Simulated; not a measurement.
**Run report: C$_{3}$H$_{6}$ClGa, molecular dynamics (part 1 of 2)**

C$_{3}$H$_{6}$ClGa, computed with RKS PBE-d3bj/6-31G*.

The geometry comes from this level: PBE0-D4/def2-TZVP.

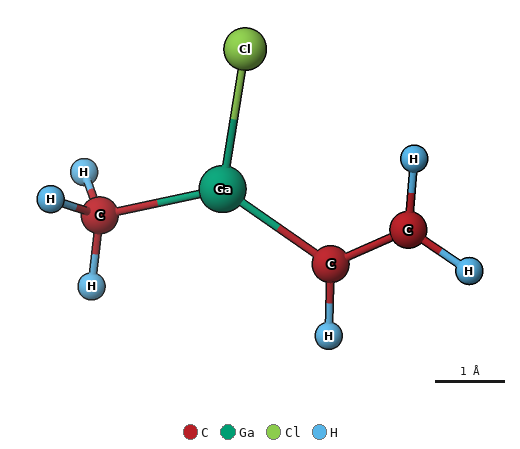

**Figure 1.** The input geometry (ball-and-stick view, seen at a tilt). Sticks mark near contacts.

## Input file
```yaml
crystal:
  periodic: [false, false, false]
  atoms:
    - {symbol: C, position_ang: [-1.761282, 0.766079, -1.485309]}
    - {symbol: C, position_ang: [-1.190837, -0.160536, -0.717898]}
    - {symbol: Ga, position_ang: [0.469059, 0.190997, 0.227482]}
    - {symbol: C, position_ang: [1.567825, -0.900564, 1.415213]}
    - {symbol: Cl, position_ang: [1.222285, 2.196318, -0.126137]}
    - {symbol: H, position_ang: [-1.320604, 1.751399, -1.611650]}
    - {symbol: H, position_ang: [-2.690813, 0.583017, -2.020122]}
    - {symbol: H, position_ang: [-1.677695, -1.130119, -0.628691]}
    - {symbol: H, position_ang: [1.652718, -0.409639, 2.387166]}
    - {symbol: H, position_ang: [1.153797, -1.899497, 1.556656]}
    - {symbol: H, position_ang: [2.575548, -0.987435, 1.003279]}
basis:
  gaussian: {orbitals: "6-31G*"}
hamiltonian: {xc: {name: PBE}, dispersion: d3bj}
md: {timestep: 0.5 fs, n_steps: 30, ensemble: nvt_nose_hoover, temperature: 1000, initial_velocities: maxwell_boltzmann, seed: 780}
```

Machine: 4 threads of Arm Neoverse V1, 23 GiB of memory available, shared host.

Run as:
```bash
dft run in.yaml --threads 4 --pin off --events-out ev --progress --plain --max-ram 10444MiB
```

## The program's output
```
Functional definition: PBE
  name "PBE"
  cite "Perdew, Burke & Ernzerhof, Phys. Rev. Lett. 77, 3865 (1996) doi:10.1103/PhysRevLett.77.3865"
  parent pbe
  parameter kappa = 0.804
  parameter beta = 0.06672455060314922
  exchange = pbe_x(kappa = kappa, mu = beta*pi^2/3)
  correlation = pbe_c(beta = beta)
1380 factors; their error is unknown
mean field evaluation 1: about -68072.2364 eV, gradient 7.6e1 eV
mean field evaluation 2: about -68046.3539 eV, gradient 1.2e2 eV
mean field evaluation 4: about -68084.8132 eV, gradient 1.1e1 eV
mean field evaluation 8: about -68085.1184 eV, gradient 1.3e-1 eV
mean field evaluation 16: about -68085.0619 eV, gradient 1.8e-3 eV
mean field -68085.06189815 eV, -2502.0798750446 hartree, gradient 2.0e-5 eV, S^2 0.000000; 0 other end points of the search recorded, 0 dependent functions left out
the calculation of the forces begins
reference -68085.06194205 eV, -2502.0798766577 hartree; 36, 36 occupied and 75, 75 virtual orbitals, 1380 factors
md step     0: t =     0.00 fs  T =  1000.0 K  F+E_penalty+E_count = -68085.29568613 eV  E_kin = 1.163340 eV  conserved = -68084.13234614 eV  (30 SCF iters)
these checks for a lower state are left out or cut short: starts, cluster_reference, orbital_swaps, neighbouring_geometries, increment
1380 factors; their error is unknown
mean field -68085.03197593 eV, -2502.0787754233 hartree, gradient 2.2e-5 eV, S^2 0.000000; 0 other end points of the search recorded, 0 dependent functions left out
the calculation of the forces begins
reference -68085.03201984 eV, -2502.0787770367 hartree; 36, 36 occupied and 75, 75 virtual orbitals, 1380 factors
md step     1: t =     0.50 fs  T =   975.0 K  F+E_penalty+E_count = -68085.26593831 eV  E_kin = 1.134265 eV  conserved = -68084.13167378 eV  (30 SCF iters)
[... from here on the SCF iterations and repeated set-up lines of each step are left out, up to the last step ...]
md step     2: t =     1.00 fs  T =   928.8 K  F+E_penalty+E_count = -68085.21114982 eV  E_kin = 1.080471 eV  conserved = -68084.13068071 eV  (30 SCF iters)
md step     3: t =     1.50 fs  T =   873.6 K  F+E_penalty+E_count = -68085.14607971 eV  E_kin = 1.016319 eV  conserved = -68084.12976777 eV  (31 SCF iters)
md step     4: t =     2.00 fs  T =   821.1 K  F+E_penalty+E_count = -68085.08448688 eV  E_kin = 0.955239 eV  conserved = -68084.12926663 eV  (30 SCF iters)
md step     5: t =     2.50 fs  T =   777.8 K  F+E_penalty+E_count = -68085.03413684 eV  E_kin = 0.904896 eV  conserved = -68084.12927769 eV  (31 SCF iters)
md step     6: t =     3.00 fs  T =   744.1 K  F+E_penalty+E_count = -68084.99518193 eV  E_kin = 0.865593 eV  conserved = -68084.12965374 eV  (31 SCF iters)
md step     7: t =     3.50 fs  T =   715.3 K  F+E_penalty+E_count = -68084.96221036 eV  E_kin = 0.832187 eV  conserved = -68084.13012624 eV  (32 SCF iters)
md step     8: t =     4.00 fs  T =   685.9 K  F+E_penalty+E_count = -68084.92819154 eV  E_kin = 0.797878 eV  conserved = -68084.13046369 eV  (31 SCF iters)
md step     9: t =     4.50 fs  T =   651.2 K  F+E_penalty+E_count = -68084.88797786 eV  E_kin = 0.757620 eV  conserved = -68084.13056586 eV  (31 SCF iters)
md step    10: t =     5.00 fs  T =   610.1 K  F+E_penalty+E_count = -68084.83995529 eV  E_kin = 0.709777 eV  conserved = -68084.13045318 eV  (31 SCF iters)
md step    11: t =     5.50 fs  T =   563.9 K  F+E_penalty+E_count = -68084.78587182 eV  E_kin = 0.656017 eV  conserved = -68084.13020498 eV  (31 SCF iters)
md step    12: t =     6.00 fs  T =   516.0 K  F+E_penalty+E_count = -68084.72971880 eV  E_kin = 0.600257 eV  conserved = -68084.12989546 eV  (32 SCF iters)
md step    13: t =     6.50 fs  T =   470.7 K  F+E_penalty+E_count = -68084.67659795 eV  E_kin = 0.547555 eV  conserved = -68084.12956670 eV  (30 SCF iters)
md step    14: t =     7.00 fs  T =   432.7 K  F+E_penalty+E_count = -68084.63198702 eV  E_kin = 0.503362 eV  conserved = -68084.12924561 eV  (31 SCF iters)
md step    15: t =     7.50 fs  T =   406.5 K  F+E_penalty+E_count = -68084.60115932 eV  E_kin = 0.472891 eV  conserved = -68084.12899277 eV  (32 SCF iters)
md step    16: t =     8.00 fs  T =   395.4 K  F+E_penalty+E_count = -68084.58812132 eV  E_kin = 0.460031 eV  conserved = -68084.12892741 eV  (32 SCF iters)
md step    17: t =     8.50 fs  T =   400.2 K  F+E_penalty+E_count = -68084.59376470 eV  E_kin = 0.465545 eV  conserved = -68084.12918242 eV  (31 SCF iters)
md step    18: t =     9.00 fs  T =   417.1 K  F+E_penalty+E_count = -68084.61395028 eV  E_kin = 0.485265 eV  conserved = -68084.12979175 eV  (31 SCF iters)
md step    19: t =     9.50 fs  T =   438.3 K  F+E_penalty+E_count = -68084.63916125 eV  E_kin = 0.509835 eV  conserved = -68084.13059789 eV  (30 SCF iters)
md step    20: t =    10.00 fs  T =   453.2 K  F+E_penalty+E_count = -68084.65700009 eV  E_kin = 0.527174 eV  conserved = -68084.13128421 eV  (31 SCF iters)
md step    21: t =    10.50 fs  T =   453.1 K  F+E_penalty+E_count = -68084.65700558 eV  E_kin = 0.527137 eV  conserved = -68084.13153034 eV  (31 SCF iters)
md step    22: t =    11.00 fs  T =   435.1 K  F+E_penalty+E_count = -68084.63545784 eV  E_kin = 0.506139 eV  conserved = -68084.13119474 eV  (31 SCF iters)
md step    23: t =    11.50 fs  T =   403.3 K  F+E_penalty+E_count = -68084.59747257 eV  E_kin = 0.469157 eV  conserved = -68084.13040759 eV  (31 SCF iters)
md step    24: t =    12.00 fs  T =   367.7 K  F+E_penalty+E_count = -68084.55501236 eV  E_kin = 0.427801 eV  conserved = -68084.12951641 eV  (31 SCF iters)
md step    25: t =    12.50 fs  T =   339.8 K  F+E_penalty+E_count = -68084.52164331 eV  E_kin = 0.395250 eV  conserved = -68084.12890560 eV  (31 SCF iters)
md step    26: t =    13.00 fs  T =   327.2 K  F+E_penalty+E_count = -68084.50673995 eV  E_kin = 0.380670 eV  conserved = -68084.12879154 eV  (31 SCF iters)
md step    27: t =    13.50 fs  T =   331.8 K  F+E_penalty+E_count = -68084.51216896 eV  E_kin = 0.385979 eV  conserved = -68084.12913036 eV  (31 SCF iters)
md step    28: t =    14.00 fs  T =   349.3 K  F+E_penalty+E_count = -68084.53283775 eV  E_kin = 0.406328 eV  conserved = -68084.12969097 eV  (32 SCF iters)
md step    29: t =    14.50 fs  T =   372.5 K  F+E_penalty+E_count = -68084.56009418 eV  E_kin = 0.433329 eV  conserved = -68084.13021473 eV  (31 SCF iters)
these checks for a lower state are left out or cut short: starts, cluster_reference, orbital_swaps, neighbouring_geometries, increment
1380 factors; their error is unknown
mean field -68084.35110567 eV, -2502.0537539028 hartree, gradient 1.8e-5 eV, S^2 0.000000; 0 other end points of the search recorded, 0 dependent functions left out
the calculation of the forces begins
reference -68084.35115024 eV, -2502.0537555405 hartree; 36, 36 occupied and 75, 75 virtual orbitals, 1380 factors
1380 factors; their error is unknown
mean field evaluation 256: about -68083.0127 eV, gradient 2.2e1 eV
mean field -68084.35110567 eV, -2502.0537539027 hartree, gradient 2.1e-5 eV, S^2 0.000000; 1 other end points of the search recorded, 0 dependent functions left out
the calculation of the forces begins
reference -68084.35115024 eV, -2502.0537555405 hartree; 36, 36 occupied and 75, 75 virtual orbitals, 1380 factors
md step    30: t =    15.00 fs  T =   394.4 K  F+E_penalty+E_count = -68084.58566367 eV  E_kin = 0.458875 eV  conserved = -68084.13053811 eV  (30 SCF iters)
```

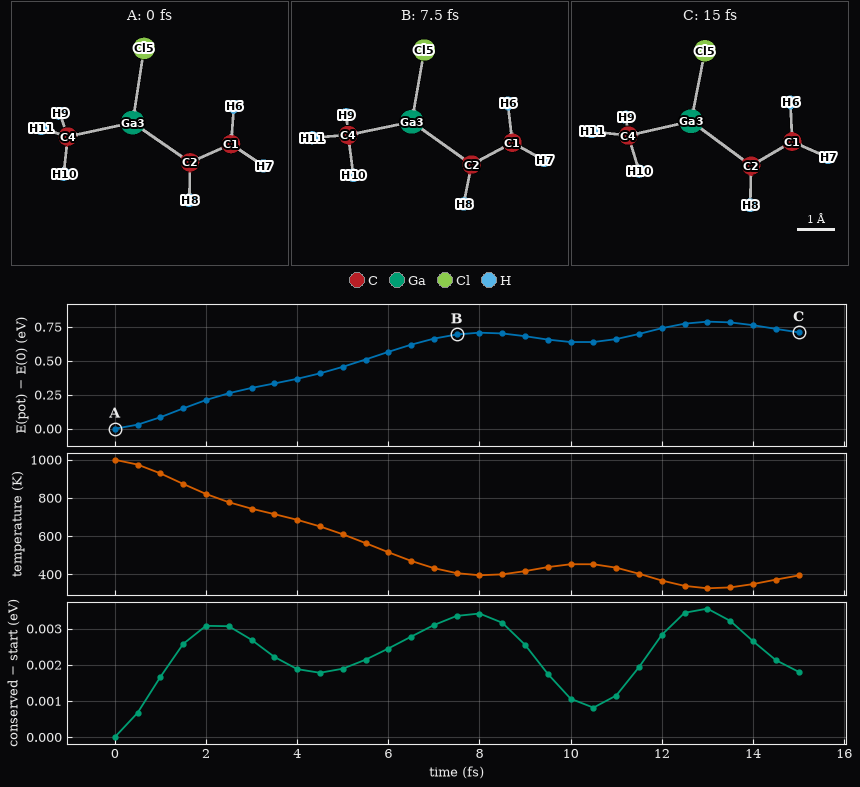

**Figure 2.** Frames of the molecular dynamics (ball-and-stick, seen at a tilt) above the curves, on which the letters mark them. The trajectory kept here has 31 frames over 15 fs. The temperature starts at 1000 K, ranges from 327 to 1000 K and averages 393 K over the second half. The potential energy ends 0.710 eV above its first value. The conserved quantity stays within 0.0036 eV. After an unweighted best fit of the last frame on the first, the root-mean-square displacement is 0.22 Å, and H10 has moved furthest (0.36 Å).

```
Total energy: -68084.58570824 eV, -2502.0623753880 hartree
Atom 0 at    -1.793558     0.843055    -1.426151 Å, force     0.099470    -0.904388    -0.405190 eV/Å
Atom 1 at    -1.258620    -0.231189    -0.740971 Å, force     0.302208     1.591364    -0.475511 eV/Å
Atom 2 at     0.526719     0.206877     0.213674 Å, force    -1.450676    -1.518471    -0.541181 eV/Å
Atom 3 at     1.542486    -0.872245     1.452706 Å, force    -0.494320     0.039575     0.780203 eV/Å
Atom 4 at     1.166063     2.146141    -0.132736 Å, force     0.601156     1.999442    -0.403792 eV/Å
Atom 5 at    -1.295280     1.820467    -1.334754 Å, force    -0.116592    -0.042233     0.010923 eV/Å
Atom 6 at    -2.633556     0.856307    -2.215678 Å, force     0.846669    -0.431355     1.306722 eV/Å
Atom 7 at    -1.682864    -1.244221    -0.831540 Å, force     0.060356     0.160105     0.034447 eV/Å
Atom 8 at     1.402622    -0.442425     2.450200 Å, force     0.064469     0.673261     0.290631 eV/Å
Atom 9 at     0.784065    -1.650594     1.499435 Å, force     0.411711    -1.401374     0.025372 eV/Å
Atom 10 at     2.601121    -1.178329     1.429427 Å, force    -0.324452    -0.165927    -0.622624 eV/Å
Dipole moment:    -0.147266    -0.426118     0.075248 e Å
```

## Trajectory as extended XYZ (Å, eV, eV/Å), 31 frames, from step=0 to step=30
```
11
Properties=species:S:1:pos:R:3:forces:R:3 step=0 time_fs=0.0 energy=-68085.29569 temperature=1000.0
C    -1.7613    0.7661   -1.4853   -0.2421   0.4219  -0.3380
C    -1.1908   -0.1605   -0.7179    0.4299  -0.3676   0.4389
Ga    0.4691    0.1910    0.2275   -0.1186  -0.2962   0.0463
C     1.5678   -0.9006    1.4152   -0.0512   0.0950  -0.0726
Cl    1.2223    2.1963   -0.1261    0.1331   0.3610  -0.0650
H    -1.3206    1.7514   -1.6117    0.1260   0.3434  -0.0620
H    -2.6908    0.5830   -2.0201   -0.3291  -0.0303  -0.2041
H    -1.6777   -1.1301   -0.6287   -0.1146  -0.3513   0.0732
H     1.6527   -0.4096    2.3872    0.0124   0.1690   0.3088
H     1.1538   -1.8995    1.5567   -0.1644  -0.3220   0.0245
H     2.5755   -0.9874    1.0033    0.3186  -0.0229  -0.1500
11
Properties=species:S:1:pos:R:3:forces:R:3 step=1 time_fs=0.5 energy=-68085.26594 temperature=975.0
C    -1.7620    0.7695   -1.4812   -0.8005   0.0822  -0.6733
C    -1.1966   -0.1627   -0.7212    0.7749  -0.1699   0.6011
Ga    0.4713    0.1919    0.2273   -0.2040  -0.3333  -0.0564
C     1.5684   -0.8964    1.4166   -0.3528   0.0589  -0.2188
Cl    1.2201    2.1936   -0.1262    0.1528   0.4368  -0.0773
H    -1.3104    1.7406   -1.6013    0.2084   0.6606  -0.0979
H    -2.6964    0.5894   -2.0405    0.1015   0.0652   0.0813
H    -1.6603   -1.1326   -0.6288   -0.3209  -0.6184   0.0588
H     1.6340   -0.4075    2.3828    0.0740   0.2370   0.5332
H     1.1488   -1.8886    1.5383   -0.3459  -0.5141   0.1439
H     2.5669   -1.0205    1.0225    0.7126   0.0950  -0.2945
11
Properties=species:S:1:pos:R:3:forces:R:3 step=2 time_fs=1.0 energy=-68085.21115 temperature=928.8
C    -1.7629    0.7729   -1.4771   -1.2806  -0.2072  -0.9865
C    -1.2022   -0.1649   -0.7243    1.0694  -0.0063   0.7470
Ga    0.4736    0.1927    0.2271   -0.2816  -0.3689  -0.1546
C     1.5689   -0.8922    1.4179   -0.5831   0.0089  -0.3518
Cl    1.2179    2.1908   -0.1262    0.1726   0.5134  -0.0899
H    -1.2996    1.7313   -1.5912    0.2731   0.9238  -0.1262
H    -2.7018    0.5959   -2.0607    0.4810   0.1489   0.3517
H    -1.6437   -1.1366   -0.6287   -0.4928  -0.8372   0.0418
H     1.6154   -0.4047    2.3797    0.1258   0.2797   0.7126
H     1.1429   -1.8790    1.5203   -0.5097  -0.6538   0.2491
H     2.5599   -1.0534    1.0410    1.0258   0.1987  -0.3932
11
Properties=species:S:1:pos:R:3:forces:R:3 step=3 time_fs=1.5 energy=-68085.14608 temperature=873.6
C    -1.7641    0.7763   -1.4733   -1.6429  -0.4113  -1.2626
C    -1.2076   -0.1671   -0.7274    1.3004   0.0918   0.8784
Ga    0.4759    0.1936    0.2269   -0.3525  -0.4029  -0.2477
C     1.5693   -0.8880    1.4191   -0.7103  -0.0764  -0.4626
Cl    1.2157    2.1881   -0.1262    0.1924   0.5907  -0.1026
H    -1.2882    1.7243   -1.5814    0.3031   1.1000  -0.1434
H    -2.7060    0.6028   -2.0800    0.7876   0.2164   0.5897
H    -1.6283   -1.1426   -0.6285   -0.6176  -0.9738   0.0189
H     1.5971   -0.4013    2.3784    0.1686   0.2877   0.8266
H     1.1359   -1.8709    1.5028   -0.6410  -0.7219   0.3384
H     2.5553   -1.0858    1.0585    1.2122   0.2997  -0.4332
11
Properties=species:S:1:pos:R:3:forces:R:3 step=4 time_fs=2.0 energy=-68085.08449 temperature=821.1
C    -1.7656    0.7796   -1.4697   -1.8647  -0.5077  -1.4924
C    -1.2127   -0.1693   -0.7302    1.4622   0.1020   0.9971
Ga    0.4782    0.1944    0.2267   -0.4186  -0.4354  -0.3351
C     1.5695   -0.8838    1.4203   -0.7214  -0.2157  -0.5414
Cl    1.2136    2.1855   -0.1263    0.2124   0.6684  -0.1156
H    -1.2761    1.7199   -1.5719    0.2847   1.1667  -0.1472
H    -2.7083    0.6101   -2.0979    1.0125   0.2659   0.7849
H    -1.6144   -1.1510   -0.6283   -0.6894  -1.0031  -0.0126
H     1.5793   -0.3972    2.3790    0.2043   0.2557   0.8621
H     1.1273   -1.8645    1.4862   -0.7279  -0.7084   0.4119
H     2.5537   -1.1174    1.0751    1.2459   0.4117  -0.4120
11
Properties=species:S:1:pos:R:3:forces:R:3 step=5 time_fs=2.5 energy=-68085.03414 temperature=777.8
C    -1.7674    0.7827   -1.4665   -1.9379  -0.4922  -1.6697
C    -1.2176   -0.1715   -0.7328    1.5572   0.0183   1.1037
Ga    0.4804    0.1952    0.2265   -0.4813  -0.4667  -0.4161
C     1.5696   -0.8797    1.4213   -0.6281  -0.4176  -0.5784
Cl    1.2114    2.1829   -0.1263    0.2326   0.7461  -0.1288
H    -1.2633    1.7183   -1.5628    0.2110   1.1178  -0.1380
H    -2.7082    0.6182   -2.1140    1.1552   0.2973   0.9323
H    -1.6021   -1.1617   -0.6281   -0.7103  -0.9169  -0.0538
H     1.5619   -0.3925    2.3816    0.2359   0.1840   0.8161
H     1.1169   -1.8599    1.4706   -0.7635  -0.6143   0.4716
H     2.5550   -1.1481    1.0906    1.1293   0.5442  -0.3389
11
Properties=species:S:1:pos:R:3:forces:R:3 step=6 time_fs=3.0 energy=-68084.99518 temperature=744.1
C    -1.7697    0.7858   -1.4635   -1.8668  -0.3800  -1.7882
C    -1.2221   -0.1737   -0.7352    1.5948  -0.1462   1.1964
Ga    0.4827    0.1960    0.2263   -0.5420  -0.4973  -0.4902
C     1.5696   -0.8757    1.4222   -0.4618  -0.6769  -0.5669
Cl    1.2093    2.1803   -0.1263    0.2529   0.8236  -0.1424
H    -1.2500    1.7194   -1.5540    0.0846   0.9656  -0.1182
H    -2.7053    0.6269   -2.1278    1.2180   0.3113   1.0289
H    -1.5915   -1.1746   -0.6281   -0.6898  -0.7254  -0.1039
H     1.5451   -0.3873    2.3862    0.2662   0.0784   0.6960
H     1.1048   -1.8567    1.4560   -0.7468  -0.4519   0.5201
H     2.5591   -1.1775    1.1053    0.8908   0.6987  -0.2317
11
Properties=species:S:1:pos:R:3:forces:R:3 step=7 time_fs=3.5 energy=-68084.96221 temperature=715.3
C    -1.7723    0.7888   -1.4610   -1.6650  -0.2009  -1.8407
C    -1.2263   -0.1759   -0.7374    1.5882  -0.3627   1.2714
Ga    0.4849    0.1968    0.2261   -0.6016  -0.5279  -0.5572
C     1.5695   -0.8718    1.4230   -0.2635  -0.9760  -0.5059
Cl    1.2072    2.1778   -0.1264    0.2734   0.9005  -0.1563
H    -1.2365    1.7227   -1.5455   -0.0829   0.7370  -0.0918
H    -2.6995    0.6364   -2.1392    1.2040   0.3090   1.0727
H    -1.5826   -1.1893   -0.6283   -0.6414  -0.4548  -0.1597
H     1.5289   -0.3819    2.3925    0.2972  -0.0507   0.5182
H     1.0908   -1.8546    1.4428   -0.6828  -0.2418   0.5600
H     2.5653   -1.2052    1.1195    0.5743   0.8683  -0.1107
11
Properties=species:S:1:pos:R:3:forces:R:3 step=8 time_fs=4.0 energy=-68084.92819 temperature=685.9
C    -1.7753    0.7918   -1.4588   -1.3504   0.0085  -1.8193
C    -1.2302   -0.1782   -0.7393    1.5508  -0.5948   1.3237
Ga    0.4871    0.1975    0.2258   -0.6607  -0.5592  -0.6165
C     1.5693   -0.8680    1.4238   -0.0712  -1.2901  -0.4009
Cl    1.2051    2.1754   -0.1265    0.2941   0.9765  -0.1704
H    -1.2232    1.7279   -1.5372   -0.2743   0.4656  -0.0630
H    -2.6909    0.6466   -2.1479    1.1150   0.2913   1.0608
H    -1.5752   -1.2050   -0.6289   -0.5790  -0.1396  -0.2171
H     1.5135   -0.3767    2.4001    0.3298  -0.1905   0.3042
H     1.0752   -1.8531    1.4308   -0.5805  -0.0083   0.5930
H     2.5728   -1.2308    1.1334    0.2264   1.0406   0.0057
11
Properties=species:S:1:pos:R:3:forces:R:3 step=9 time_fs=4.5 energy=-68084.88798 temperature=651.2
C    -1.7785    0.7948   -1.4569   -0.9414   0.2132  -1.7165
C    -1.2338   -0.1806   -0.7410    1.4934  -0.8065   1.3487
Ga    0.4892    0.1983    0.2256   -0.7193  -0.5917  -0.6680
C     1.5691   -0.8646    1.4244    0.0874  -1.5939  -0.2628
Cl    1.2030    2.1730   -0.1266    0.3147   1.0513  -0.1849
H    -1.2105    1.7341   -1.5290   -0.4707   0.1847  -0.0351
H    -2.6795    0.6575   -2.1542    0.9517   0.2595   0.9896
H    -1.5692   -1.2211   -0.6299   -0.5142   0.1852  -0.2717
H     1.4988   -0.3719    2.4083    0.3634  -0.3281   0.0762
H     1.0583   -1.8515    1.4203   -0.4512   0.2248   0.6198
H     2.5809   -1.2540    1.1473   -0.1138   1.2016   0.1046
```

The run behind this (11 atoms in its input) needed 41 s (wall time) on 4 threads of Arm Neoverse V1. The machine was shared, so the time is rough. The program was a development build.
